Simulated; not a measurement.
# Fe3Ge: spectral function in the small cell's zone, part 2 of 2

How much of the parent's band structure survives the superstructure in Fe3Ge?

DFT, r2SCAN, plane-wave PAW, default files, scalar-relativistic.

So far: The structure; Effective bands.

## (2) Effective bands (continued)

Simulated valence spectra by photon energy, shown to 13 eV, since a deeper line would dwarf them at some energies; the 100 % can be that line's tail at the edge; this run's widths, added to any smearing of the DOS itself: Gaussian 0.2 eV, Lorentzian 0.05 eV. Intensity against binding energy, zero at the Fermi level; values in % of the maximum within 13 eV:

| binding energy (eV) | 21.2 eV | 150 eV | 1486.7 eV | 5950 eV | 9251.7 eV |
| --- | --- | --- | --- | --- | --- |
| 0 | 8.57 | 7.49 | 9.45 | 13.5 | 10.1 |
| 2 | 58.7 | 59.5 | 60.8 | 58.5 | 41.9 |
| 4 | 50.0 | 48.1 | 50.0 | 42.4 | 26.6 |
| 6 | 15.3 | 10.6 | 20.8 | 50.4 | 41.9 |
| 8 | 0.421 | 0.231 | 0.743 | 2.40 | 2.08 |
| 10 | 3.05 | 3.41 | 18.1 | 98.2 | 98.2 |
| 12 | - | 0.431 | 5.24 | 30.4 | 30.1 |

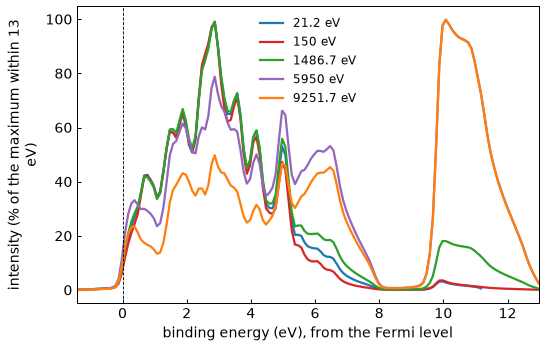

Intensity, plotted against binding energy.

Maxima picked by a test of local sharpness, so broad peaks and shoulders can be missing; peaks within 0.45 eV of a curve's cut are left out. Valence peaks, by row, the first 40 of 46 rows:

| photon energy (eV) | binding energy (eV) | height (% of the maximum within 13 eV) | main shell | its share (%) |
| --- | --- | --- | --- | --- |
| 21.2 | 5.5 | 20.6 | Fe 3d | 75.79 |
| 21.2 | 5 | 53.87 | Fe 3d | 85.17 |
| 21.2 | 4.15 | 59.4 | Fe 3d | 92.58 |
| 21.2 | 3.55 | 73.06 | Fe 3d | 94.09 |
| 21.2 | 2.85 | 100 | Fe 3d | 96.27 |
| 21.2 | 1.85 | 65.15 | Fe 3d | 97.48 |
| 21.2 | 1.5 | 59.64 | Fe 3d | 95.56 |
| 21.2 | 0.7 | 43.15 | Fe 3d | 95.45 |
| 150 | 25.35 | 938.3 | Ge 3d | 99.97 |
| 150 | 5 | 48.06 | Fe 3d | 98.68 |
| 150 | 4.15 | 57.22 | Fe 3d | 99.36 |
| 150 | 3.55 | 71.46 | Fe 3d | 99.44 |
| 150 | 2.85 | 100 | Fe 3d | 99.51 |
| 150 | 1.85 | 66.03 | Fe 3d | 99.43 |
| 150 | 1.5 | 59.25 | Fe 3d | 99.44 |
| 150 | 0.75 | 42.76 | Fe 3d | 99.59 |
| 1487 | 25.35 | 2358 | Ge 3d | 99.98 |
| 1487 | 10 | 18.22 | Ge 4s | 80.46 |
| 1487 | 5.55 | 24.18 | Fe 3d | 59.55 |
| 1487 | 5 | 56.81 | Fe 3d | 76.32 |
| 1487 | 4.15 | 59.38 | Fe 3d | 87.53 |
| 1487 | 3.55 | 72.91 | Fe 3d | 89.1 |
| 1487 | 2.85 | 100 | Fe 3d | 90.98 |
| 1487 | 1.85 | 66.87 | Fe 3d | 89.77 |
| 1487 | 1.5 | 60.29 | Fe 3d | 89.35 |
| 1487 | 0.7 | 42.36 | Fe 3d | 91.88 |
| 5950 | 25.35 | 1502 | Ge 3d | 99.94 |
| 5950 | 10.05 | 100 | Ge 4s | 93.81 |
| 5950 | 6.5 | 53.25 | Ge 4p | 38.18 |
| 5950 | 6.1 | 51.59 | Ge 4p | 38 |
| 5950 | 5 | 67.75 | Ge 4p | 42.88 |
| 5950 | 4.2 | 50.1 | Fe 3d | 47.88 |
| 5950 | 3.5 | 59.61 | Fe 3d | 49.89 |
| 5950 | 2.85 | 79.45 | Fe 3d | 54.02 |
| 5950 | 2.45 | 60.27 | Fe 3d | 57.96 |
| 5950 | 1.9 | 61.65 | Fe 3d | 45.86 |
| 5950 | 0.35 | 33.27 | Ge 4p | 39.32 |
| 9252 | 25.35 | 684.4 | Ge 3d | 99.89 |
| 9252 | 10.05 | 100 | Ge 4s | 94.98 |
| 9252 | 6.5 | 45.46 | Fe 4s | 42.53 |

The intensity has structure finer than the step of the table below, so its rows give means over 2.5 eV, whole bins alone (the curve runs from -26.9 to 1.43 eV). Peaks (eV: height): Ge K-beta valence -5.38: 100.0; Ge L3-N1 -10.47: 99.9; Fe L-alpha -2.77: 100.0.

Shapes are the site's partial DOS without matrix elements, which overweights lines from ligand s bands. The intensity by emission energy less the core level's binding energy, zero at the Fermi level; means over each step; values in % of the unpolarised maximum:

| emission energy less the core level's binding energy (eV) | Ge K-beta valence | Ge L3-N1 | Fe L-alpha |
| --- | --- | --- | --- |
| -25.0 | 0.583 | 0.200 | 0.0764 |
| -22.5 | 0.749 | 0.288 | 0.0592 |
| -20.0 | 1.03 | 0.463 | 0.0778 |
| -17.5 | 1.52 | 0.881 | 0.109 |
| -15.0 | 2.58 | 2.51 | 0.167 |
| -12.5 | 6.29 | 28.7 | 0.441 |
| -10.0 | 14.3 | 66.9 | 1.64 |
| -7.5 | 52.6 | 9.66 | 3.98 |
| -5.0 | 94.8 | 9.19 | 38.6 |
| -2.5 | 63.9 | 9.69 | 80.9 |
| 0.0 | 31.2 | 3.86 | 22.1 |

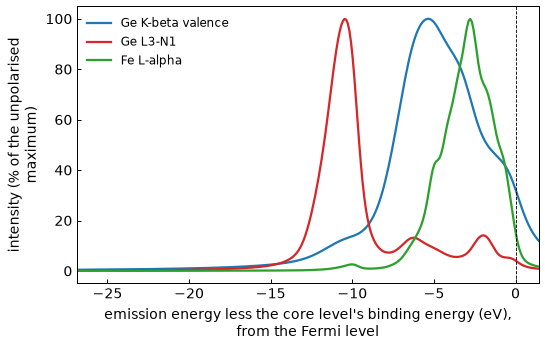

Intensity against emission energy less the core level's binding energy.

Shapes are the site's partial DOS without matrix elements, which overweights lines from ligand s bands. Emission peaks, by row:

| line | energy (eV) | height (%) |
| --- | --- | --- |
| Ge K-beta valence | -5.35 | 100 |
| Ge L3-N1 | -10.45 | 100 |
| Ge L3-N1 | -6.25 | 13.18 |
| Ge L3-N1 | -1.95 | 14.13 |
| Fe L-alpha | -2.8 | 100 |

The broadened DOS, unweighted empty DOS by E, zero at the Fermi level; read off at these points:

| E (eV) | broadened DOS, unweighted empty DOS (states/eV/cell) |
| --- | --- |
| -0.50 | 0.0151 |
| 0.00 | 0.829 |
| 0.50 | 2.33 |
| 1.00 | 3.85 |
| 1.50 | 4.94 |
| 1.58 | 4.96 |
| 2.00 | 3.94 |
| 2.50 | 2.09 |
| 3.00 | 2.00 |
| 3.50 | 1.22 |
| 4.00 | 1.10 |
| 4.50 | 1.07 |
| 5.00 | 1.09 |
| 5.50 | 1.13 |

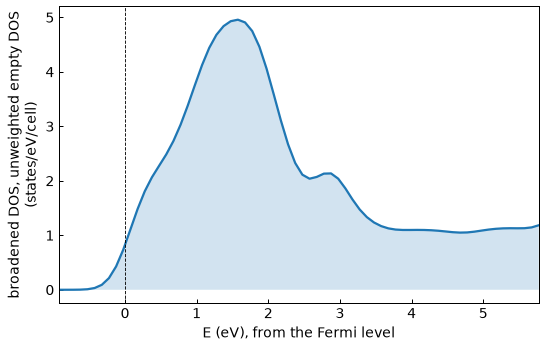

Broadened DOS, unweighted empty DOS against E.

Recipe: projected DOS times atomic cross section and asymmetry factor (unpolarised light, 45° from the beam), occupied states only, Fermi edge at 20 K, a Lorentzian width of 0.05 eV growing by 0 eV per eV of binding energy, and a resolution of 0.2 eV. Curves are cut 10 eV under the photon energy, above any shell that the free atom's threshold puts out of reach, or at the lower edge of the window: 11.2 eV at 21.2 eV, 26.9 eV at 150 eV, 26.9 eV at 1486.7 eV, 26.9 eV at 5950 eV and 26.9 eV at 9251.7 eV. A star in tables and legends marks shells that hold the states left over by the projection (1.6 % of the filled ones), a stand-in for orbitals that the files don't project on. Matrix elements of the solid and inelastic losses aren't modelled, nor non-dipole terms, which matter above 3 keV.

How the area divides among the shells (%):

| shell | 21.2 eV | 150 eV | 1486.7 eV | 5950 eV | 9251.7 eV |
| --- | --- | --- | --- | --- | --- |
| Ge 4s | 0.0 | 0.3 | 3.2 | 21.3 | 32.8 |
| Ge 4p | 8.7 | 0.3 | 3.6 | 10.8 | 12.1 |
| Ge 3d | 0.0 | 46.1 | 64.2 | 42.9 | 29.7 |
| Fe 4s | 0.3 | 0.2 | 2.0 | 11.3 | 16.5 |
| Fe 3d | 90.7 | 53.2 | 26.9 | 13.3 | 8.6 |

Cross sections used, in Mb an electron:

| shell | 21.2 eV | 150 eV | 1486.7 eV | 5950 eV | 9251.7 eV |
| --- | --- | --- | --- | --- | --- |
| Ge 4s | 0.0022 | 0.028 | 7.4e-4 | 4.3e-5 | 1.6e-5 |
| Ge 4p | 0.73 | 0.012 | 3.6e-4 | 8.9e-6 | 2.3e-6 |
| Ge 3d | - | 0.63 | 0.0019 | 1.0e-5 | 1.7e-6 |
| Fe 4s | 0.051 | 0.015 | 3.2e-4 | 1.6e-5 | 5.5e-6 |
| Fe 3d | 0.89 | 0.37 | 3.9e-4 | 1.6e-6 | 2.3e-7 |

States with weight above 0.08 nearest the zero at Γ of the zone, within the window kept, -8.0 to 3.1 eV (levels that the program groups as degenerate share a row):

| E (eV) | weight, total | spin |
| --- | --- | --- |
| -5.09 | 0.28 | up |
| -4.75 | 0.36 | up |
| -3.01 | 1.89 | up |
| -2.90 | 0.26 | down |
| -2.34 | 1.17 | up |
| -2.31 | 0.63 | down |
| 1.01 | 1.66 | down |
| 2.46 | 1.19 | down |
| 2.95 | 0.09 | up |

States with weight above 0.08 nearest the zero at X of the zone, within the window kept, -8.0 to 3.1 eV (levels that the program groups as degenerate share a row):

| E (eV) | weight, total | spin |
| --- | --- | --- |
| -2.34 | 0.28 | up |
| -2.31 | 0.79 | down |
| -1.71 | 0.33 | up |
| -1.52 | 0.97 | down |
| -1.30 | 0.98 | up |
| -1.14 | 1.00 | up |
| 1.01 | 0.45 | down |
| 2.07 | 0.33 | down |
| 2.23 | 1.00 | down |
| 2.46 | 0.27 | down |

States with weight above 0.08 nearest the zero at U of the zone, within the window kept, -8.0 to 3.1 eV (levels that the program groups as degenerate share a row):

| E (eV) | weight, total | spin |
| --- | --- | --- |
| -1.89 | 0.09 | up |
| -1.62 | 0.31 | down |
| -1.51 | 0.46 | up |
| -0.52 | 0.10 | down |
| 0.52 | 0.14 | down |
| 1.13 | 0.12 | down |
| 1.30 | 0.32 | down |
| 1.61 | 0.52 | down |
| 1.76 | 0.34 | down |
| 1.88 | 0.79 | up |

States with weight above 0.08 nearest the zero at K of the zone, within the window kept, -8.0 to 3.1 eV (levels that the program groups as degenerate share a row):

| E (eV) | weight, total | spin |
| --- | --- | --- |
| -1.89 | 0.09 | up |
| -1.62 | 0.31 | down |
| -1.51 | 0.46 | up |
| -0.52 | 0.10 | down |
| 0.52 | 0.14 | down |
| 1.13 | 0.12 | down |
| 1.30 | 0.32 | down |
| 1.61 | 0.52 | down |
| 1.76 | 0.34 | down |
| 1.88 | 0.79 | up |

At the Fermi level the DOS is 1.22 states/eV a cell, and on the broadened curves Fe 3d holds 61 % of the total there.

## (3) Results

* least gap of the main run, on its meshes and path: under 0.05 eV or none
* weight of the stored levels near the edges (6 eV each way at most) held by levels of under half a state: 50 %, in 19.9 levels a point
* strongest listed peak within 13 eV of the zero, at 1486.7 eV: 2.9 eV binding, mostly Fe 3d
* strongest listed peak within 13 eV of the zero, at 21.2 eV: 2.9 eV binding, mostly Fe 3d
* Fe 3d centre of the filled part: -2.99 eV (6.8 states an atom)

What this shows: In Fe3Ge, 20 % of the unfolded weight of the stored levels near the edges (6 eV each way at most) lies in levels of weight 0.8 or more, which follow one band of the small cell, and 50 % in levels under 0.5 (counting the strongest levels, 40 or so a point); close or degenerate levels can share a band's weight without a visible splitting, and the cell has no clear gap on its mesh. At 21.2 eV the valence spectrum has its highest listed peaks within 10.8 eV at 1.5 eV (Fe 3d), 1.9 eV (Fe 3d), 2.9 eV (Fe 3d), 3.5 eV (Fe 3d) and 4.2 eV (Fe 3d). At 1486.7 eV the valence spectrum has its highest listed peaks within 13 eV at 1.5 eV (Fe 3d), 1.9 eV (Fe 3d), 2.9 eV (Fe 3d), 3.5 eV (Fe 3d) and 4.2 eV (Fe 3d), and the deeper Ge 3d line at 25.4 eV is higher still (without the spin–orbit splitting that a measurement shows). The shell named is the one with most of the intensity, cross sections included, not always the one with most states there. In the main run, from 1486.7 eV towards hard X-rays the Ge 4s share grows by 30 points, as its cross section falls more slowly with photon energy than those of the shells it gains on. The state is magnetic, reached from one typed start; no other magnetic start was tried. The structure comes from a computed Materials Project entry, not from a measurement. Semilocal functionals put filled localised shells such as Ge 3d too near the top of the filled states. r²SCAN tends to overstate moments in itinerant metals. The small cell is a construct: the lattice that results if the sites told apart by the superstructure are taken as alike. No such crystal need exist. Point labels of the unfolded spectra are those of the small cell's ideal zone; band tables of other cells use their own zones, and a strained cell shifts the points a little. In an ordered cell, fractional weights come from the new period, which folds the small cell's bands onto each other and mixes them.

The run (SCF, states at listed k-points, bands and DOS, r2SCAN, spin-polarised, Fe3Ge, 4 atoms, k-mesh 10×10×10, cutoff 500 eV, dense mesh 14×14×14) took 18 s on 4 threads of Intel Xeon Platinum 8488C (Sapphire Rapids), shared host.

[Hosts, paths, dates, database ids (printed as entryN), source tags and the programs' standing remarks are cut or masked in the printed files.]

[Maps of the electrostatic potential energy from the program leave out the sawtooth potential of an applied field or a dipole correction, so their vacuum need not be flat; work functions include it.]
